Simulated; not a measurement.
# Atoms in AgAu

AgAu, trigonal, space group R3̄m (No. 166); a = 2.923 Å and c = 14.467 Å. The picture shows the structure after relaxing cell and atoms with PBE.

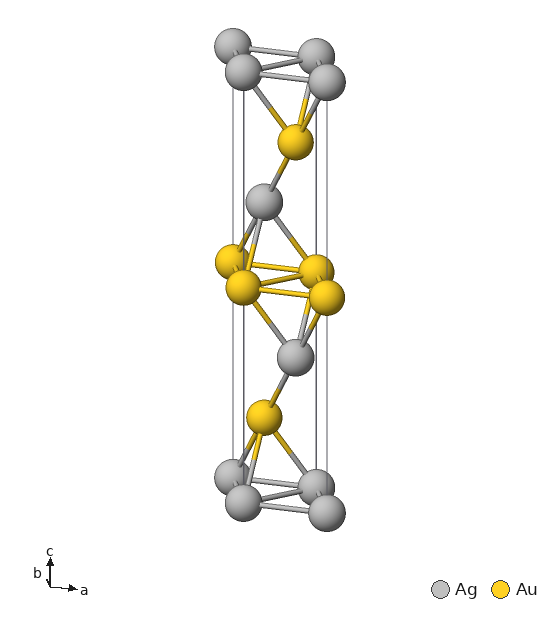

Thin lines mark the conventional cell.

Around each Ag lie six Ag and six Au, at the corners of a cuboctahedron, 2.92–2.94 Å away. Around each Au lie six Ag and six Au, at the corners of a cuboctahedron, 2.92–2.94 Å away.

With 3 formula units in a cell of 107.0 Å³ the density is 14.19 g/cm³. The run says nothing on whether this crystal structure is the stable one.

Cost of the run (cell relaxation, PBE, AgAu, 2 atoms, k-mesh 15×15×15, cutoff 420 eV): 62 s of wall time on 1 thread of Arm Neoverse V2, shared host.
